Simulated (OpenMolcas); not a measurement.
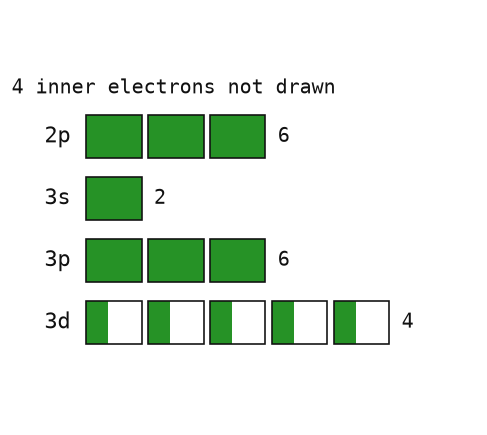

*The outer shells of the leading configuration of the lowest level: a box for each of the 2l + 1 orbitals, shaded by the share of the shell that is filled, with the electron count at the right.*

Multiconfigurational calculation: Mn³⁺ (part 1 of 2)

Mn³⁺, among 4 point charges of −2 e at 1.81 Å, tetrahedron (Td), whose field is part of the energies. Computed at this level: state-averaged CASSCF, active space 4 electrons in the shell 3d, basis ANO-RCC-VDZP, DKH2 scalar Hamiltonian, spin-orbit coupling by RASSI with atomic mean-field integrals (OpenMolcas).

### The input
```
&GATEWAY
Coord
1

Mn 0.0 0.0 0.0
Basis=ANO-RCC-VDZP
Group=NoSym
NoMove
AngMom=0.0 0.0 0.0
AMFI
XField
4 Angstrom 0
1.045004 1.045004 1.045004 -2.000000
1.045004 -1.045004 -1.045004 -2.000000
-1.045004 1.045004 -1.045004 -2.000000
-1.045004 -1.045004 1.045004 -2.000000
&SEWARD
&RASSCF
FileOrb=start.orb
Symmetry=1
Spin=5
nActEl=4 0 0
Inactive=9
Ras2=5
CIRoot=5 5 1
SDav=5
CIMx=300
Iter=120 100
PrWF=0.3
OrbListing=Nothing
MaxOrb=0
>>> COPY $Project.JobIph JOB001
&RASSCF
FileOrb=start.orb
Symmetry=1
Spin=3
nActEl=4 0 0
Inactive=9
Ras2=5
CIRoot=45 45 1
SDav=45
CIMx=300
Iter=120 100
PrWF=0.3
OrbListing=Nothing
MaxOrb=0
>>> COPY $Project.JobIph JOB002
&RASSCF
FileOrb=start.orb
Symmetry=1
Spin=1
nActEl=4 0 0
Inactive=9
Ras2=5
CIRoot=50 50 1
SDav=50
CIMx=300
Iter=120 100
PrWF=0.3
OrbListing=Nothing
MaxOrb=0
>>> COPY $Project.JobIph JOB003
&RASSI
NrOfJobIphs=3 5 45 50
1 2 3 4 5
1 2 3 4 5 6 7 8 9 10 11 12 13 14 15 16 17 18 19 20 21 22 23 24 25 26 27
28 29 30 31 32 33 34 35 36 37 38 39 40 41 42 43 44 45
1 2 3 4 5 6 7 8 9 10 11 12 13 14 15 16 17 18 19 20 21 22 23 24 25 26 27
28 29 30 31 32 33 34 35 36 37 38 39 40 41 42 43 44 45 46 47 48 49 50
IphNames
JOB001
JOB002
JOB003
EJob
SpinOrbit
DIPRint=1.0
SOCoupling=1000.0
Subsets=2
Property=9
'ANGMOM' 1 'ANGMOM' 2 'ANGMOM' 3 'MLTPL  1' 1 'MLTPL  1' 2 'MLTPL  1' 3
'AMFI' 1 'AMFI' 2 'AMFI' 3
SOProperty=3
'ANGMOM' 1 'ANGMOM' 2 'ANGMOM' 3
```

The file start.orb holds starting orbitals from an earlier step. A driver script formed the levels outside the program, from RASSI's spin-orbit matrix and the active-space energies, averaged over the components of each term or state.

Launched with:
```bash
OMP_NUM_THREADS=1 MOLCAS_MEM=1689 MOLCAS_PROJECT=a pymolcas a.inp > a.log  # once for each step of the input, in one work folder
```

### Log (extracts)
```
--- SEWARD ---
Basis set label: MN.ANO-RCC...5S4P2D1F.

      Electronic valence basis set:
      ------------------
      Associated Effective Charge  25.000000 au
      Associated Actual Charge     25.000000 au
      Nuclear Model: Point charge

      Shell  nPrim  nBasis  Cartesian Spherical Contaminant
         s      21       5        X
         p      15       4        X
         d      10       2                 X
         f       6       1                 X
                  Relativistic Douglas-Kroll-Hess integrals:
                    - DKH order of Hamiltonian: 2
                    - DKH order of Properties : 0
                  Atomic mean-field integrals
--- RASSCF ---
Wave function specifications:
      -----------------------------

      Number of closed shell electrons          18
      Number of electrons in active shells       4
      Max number of holes in RAS1 space          0
      Max nr of electrons in RAS3 space          0
      Number of inactive orbitals                9
      Number of active orbitals                  5
      Number of secondary orbitals              20
      Spin quantum number                      2.0
      State symmetry                             1
Orbital specifications:
      -----------------------

      Symmetry species                           1
                                                 a
      Frozen orbitals                            0
      Inactive orbitals                          9
      Active orbitals                            5
      RAS1 orbitals                              0
      RAS2 orbitals                              5
      RAS3 orbitals                              0
      Secondary orbitals                        20
      Deleted orbitals                           0
      Number of basis functions                 34
      Number of CSFs                             5
      Number of root(s) required                 5
      Iter CI   SX   CI       RASSCF       Energy    max ROT     max BLB   max BLB  Level Ln srch  Step   QN
          iter iter root      energy       change     param      element    value   shift minimum  type update
 Nr of preliminary CI iterations:   1
      Total energies have been shifted. Add                -1000.00 au
        1   1    7    0  -162.24822356    0.00E+00  -1.73E-01*   8  21 1 -3.33E-01*  0.02   0.00    SX    NO
        2   1    7    0  -162.40183792   -1.54E-01* -5.87E-02    9  22 1  2.24E-01*  0.31   0.00    SX    NO
        3   1    7    0  -162.42411755   -2.23E-02* -2.82E-02    8  21 1 -7.19E-02*  0.17   0.00    SX    NO
        4   1    7    0  -162.42730759   -3.19E-03* -1.33E-02    9  22 1  3.79E-02*  0.23   0.00    SX    NO
        5   1    6    0  -162.42811800   -8.10E-04* -4.26E-03    8  21 1 -1.77E-02*  0.20   0.68    QN   YES
        6   1    5    0  -162.42834837   -2.30E-04* -5.97E-05    8  21 1 -2.26E-04*  0.21   1.01    QN   YES
        7   1    4    0  -162.42834846   -9.58E-08* -2.84E-05    7  11 1  6.80E-05   0.21   1.23    QN   YES
        8   1    4    0  -162.42834847   -7.37E-09  -3.98E-06    7  20 1  9.21E-06   0.21   1.10    QN   YES
      Convergence after  8 iterations
        9   1    4    0  -162.42834847   -1.78E-10  -3.98E-06    8  26 1 -1.29E-06   0.21   1.10    QN   YES
      Natural orbitals and occupation numbers for root  1
      sym 1:   0.000000   1.000000   1.000000   1.000000   1.000000
      Natural orbitals and occupation numbers for root  2
      sym 1:   1.000000   1.000000   1.000000  -0.000000   1.000000
      Natural orbitals and occupation numbers for root  3
      sym 1:   1.000000   0.000000   1.000000   1.000000   1.000000
::    RASSCF root number  1 Total energy:  -1162.43232452
::    RASSCF root number  2 Total energy:  -1162.43232452
::    RASSCF root number  3 Total energy:  -1162.43232452
::    RASSCF root number  4 Total energy:  -1162.42238440
::    RASSCF root number  5 Total energy:  -1162.42238440
--- RASSCF ---
Wave function specifications:
      -----------------------------

      Number of closed shell electrons          18
      Number of electrons in active shells       4
      Max number of holes in RAS1 space          0
      Max nr of electrons in RAS3 space          0
      Number of inactive orbitals                9
      Number of active orbitals                  5
      Number of secondary orbitals              20
      Spin quantum number                      1.0
      State symmetry                             1
Orbital specifications:
      -----------------------

      Symmetry species                           1
                                                 a
      Frozen orbitals                            0
      Inactive orbitals                          9
      Active orbitals                            5
      RAS1 orbitals                              0
      RAS2 orbitals                              5
      RAS3 orbitals                              0
      Secondary orbitals                        20
      Deleted orbitals                           0
      Number of basis functions                 34
      Number of CSFs                            45
      Number of root(s) required                45
      Iter CI   SX   CI       RASSCF       Energy    max ROT     max BLB   max BLB  Level Ln srch  Step   QN
          iter iter root      energy       change     param      element    value   shift minimum  type update
 Nr of preliminary CI iterations:   1
      Total energies have been shifted. Add                -1000.00 au
        1   1    6    0  -162.26538591    0.00E+00   1.68E-02   12  25 1 -1.81E-02*  0.21   0.00    SX    NO
        2   1    6    0  -162.26657646   -1.19E-03* -4.42E-03    9  20 1 -2.05E-02*  0.18   0.00    SX    NO
        3   1    6    0  -162.26672362   -1.47E-04*  2.96E-03    9  20 1  6.44E-03*  0.19   0.00    SX    NO
        4   1    6    0  -162.26675571   -3.21E-05* -1.33E-03    9  20 1 -3.91E-03*  0.19   0.00    SX    NO
        5   1    6    0  -162.26676339   -7.68E-06*  4.61E-04    9  20 1  1.82E-03*  0.19   0.67    QN   YES
        6   1    4    0  -162.26676594   -2.55E-06* -5.49E-06    9  20 1 -1.11E-05   0.19   1.00    QN   YES
        7   1    3    0  -162.26676594   -4.80E-10   9.95E-07    9  20 1 -3.50E-06   0.19   1.25    QN   YES
      Convergence after  7 iterations
        8   1    3    0  -162.26676594   -2.21E-11   9.95E-07    7  13 1 -2.15E-07   0.19   1.25    QN   YES
      Natural orbitals and occupation numbers for root  1
      sym 1:   0.370829   0.720093   1.545051   0.274315   1.089712
      Natural orbitals and occupation numbers for root  2
      sym 1:   0.316928   1.619971   1.011431   0.774456   0.277215
      Natural orbitals and occupation numbers for root  3
      sym 1:   0.405038   0.683929   1.137936   0.274256   1.498841
::    RASSCF root number  1 Total energy:  -1162.33107723
::    RASSCF root number  2 Total energy:  -1162.33107723
::    RASSCF root number  3 Total energy:  -1162.33107723
::    RASSCF root number  4 Total energy:  -1162.32699186
::    RASSCF root number  5 Total energy:  -1162.32699186
::    RASSCF root number  6 Total energy:  -1162.32699186
::    RASSCF root number  7 Total energy:  -1162.32206956
::    RASSCF root number  8 Total energy:  -1162.32206956
::    RASSCF root number  9 Total energy:  -1162.32206956
::    RASSCF root number 10 Total energy:  -1162.31905531
::    RASSCF root number 11 Total energy:  -1162.31905531
::    RASSCF root number 12 Total energy:  -1162.31153139
::    RASSCF root number 13 Total energy:  -1162.31153139
::    RASSCF root number 14 Total energy:  -1162.31153139
::    RASSCF root number 15 Total energy:  -1162.30772206
::    RASSCF root number 16 Total energy:  -1162.30772206
::    RASSCF root number 17 Total energy:  -1162.30772206
::    RASSCF root number 18 Total energy:  -1162.30395809
::    RASSCF root number 19 Total energy:  -1162.30395809
::    RASSCF root number 20 Total energy:  -1162.30395809
::    RASSCF root number 21 Total energy:  -1162.30237572
::    RASSCF root number 22 Total energy:  -1162.29891275
::    RASSCF root number 23 Total energy:  -1162.29891275
::    RASSCF root number 24 Total energy:  -1162.29891275
::    RASSCF root number 25 Total energy:  -1162.29433630
::    RASSCF root number 26 Total energy:  -1162.29433630
::    RASSCF root number 27 Total energy:  -1162.28872333
::    RASSCF root number 28 Total energy:  -1162.28872333
::    RASSCF root number 29 Total energy:  -1162.28872333
::    RASSCF root number 30 Total energy:  -1162.28837900
--- RASSCF ---
Wave function specifications:
      -----------------------------

      Number of closed shell electrons          18
      Number of electrons in active shells       4
      Max number of holes in RAS1 space          0
      Max nr of electrons in RAS3 space          0
      Number of inactive orbitals                9
      Number of active orbitals                  5
      Number of secondary orbitals              20
      Spin quantum number                      0.0
      State symmetry                             1
Orbital specifications:
      -----------------------

      Symmetry species                           1
                                                 a
      Frozen orbitals                            0
      Inactive orbitals                          9
      Active orbitals                            5
      RAS1 orbitals                              0
      RAS2 orbitals                              5
      RAS3 orbitals                              0
      Secondary orbitals                        20
      Deleted orbitals                           0
      Number of basis functions                 34
      Number of CSFs                            50
      Number of root(s) required                50
      Iter CI   SX   CI       RASSCF       Energy    max ROT     max BLB   max BLB  Level Ln srch  Step   QN
          iter iter root      energy       change     param      element    value   shift minimum  type update
 Nr of preliminary CI iterations:   1
      Total energies have been shifted. Add                -1000.00 au
        1   1    6    0  -162.18666856    0.00E+00  -7.92E-03   13  26 1 -8.59E-03*  0.19   0.00    SX    NO
        2   1    6    0  -162.18696710   -2.99E-04* -2.09E-03    9  20 1 -1.05E-02*  0.18   0.00    SX    NO
        3   1    6    0  -162.18700617   -3.91E-05* -1.43E-03    9  20 1  3.46E-03*  0.18   0.00    SX    NO
        4   1    6    0  -162.18701506   -8.89E-06* -6.57E-04    9  20 1 -2.11E-03*  0.18   0.00    SX    NO
        5   1    6    0  -162.18701729   -2.23E-06* -2.31E-04    9  20 1  1.01E-03*  0.18   0.66    QN   YES
        6   1    4    0  -162.18701807   -7.80E-07*  2.35E-06    9  20 1 -6.54E-06   0.18   1.00    QN   YES
        7   1    3    0  -162.18701807   -9.62E-11   4.65E-07    9  20 1 -1.70E-06   0.18   1.27    QN   YES
      Convergence after  7 iterations
        8   1    3    0  -162.18701807   -8.87E-12   4.65E-07    9  24 1  5.63E-08   0.18   1.27    QN   YES
      Natural orbitals and occupation numbers for root  1
      sym 1:   0.129779   1.805331   1.805331   0.129779   0.129779
      Natural orbitals and occupation numbers for root  2
      sym 1:   0.088972   1.029461   1.793051   0.121438   0.967078
      Natural orbitals and occupation numbers for root  3
      sym 1:   0.157466   1.760219   1.062318   0.931353   0.088645
::    RASSCF root number  1 Total energy:  -1162.28734877
::    RASSCF root number  2 Total energy:  -1162.28096280
::    RASSCF root number  3 Total energy:  -1162.28096280
::    RASSCF root number  4 Total energy:  -1162.28096280
::    RASSCF root number  5 Total energy:  -1162.27480926
::    RASSCF root number  6 Total energy:  -1162.27480926
::    RASSCF root number  7 Total energy:  -1162.27480926
::    RASSCF root number  8 Total energy:  -1162.26850398
::    RASSCF root number  9 Total energy:  -1162.26850398
::    RASSCF root number 10 Total energy:  -1162.26608765
::    RASSCF root number 11 Total energy:  -1162.26536200
::    RASSCF root number 12 Total energy:  -1162.26536200
::    RASSCF root number 13 Total energy:  -1162.26536200
::    RASSCF root number 14 Total energy:  -1162.26511080
::    RASSCF root number 15 Total energy:  -1162.26201521
::    RASSCF root number 16 Total energy:  -1162.26201521
::    RASSCF root number 17 Total energy:  -1162.26201521
::    RASSCF root number 18 Total energy:  -1162.25808661
::    RASSCF root number 19 Total energy:  -1162.25808661
::    RASSCF root number 20 Total energy:  -1162.25187539
::    RASSCF root number 21 Total energy:  -1162.25187539
::    RASSCF root number 22 Total energy:  -1162.25187539
::    RASSCF root number 23 Total energy:  -1162.23143557
::    RASSCF root number 24 Total energy:  -1162.22535415
::    RASSCF root number 25 Total energy:  -1162.22535415
::    RASSCF root number 26 Total energy:  -1162.22535415
::    RASSCF root number 27 Total energy:  -1162.21394989
::    RASSCF root number 28 Total energy:  -1162.21394989
::    RASSCF root number 29 Total energy:  -1162.19042559
::    RASSCF root number 30 Total energy:  -1162.18798452
```

(Continued in part 2.) Outcome of the run: converged.

Run time: the OpenMolcas run behind this needed 24 s on one thread of Arm Neoverse V1. The host was shared with other jobs, which can slow a run.
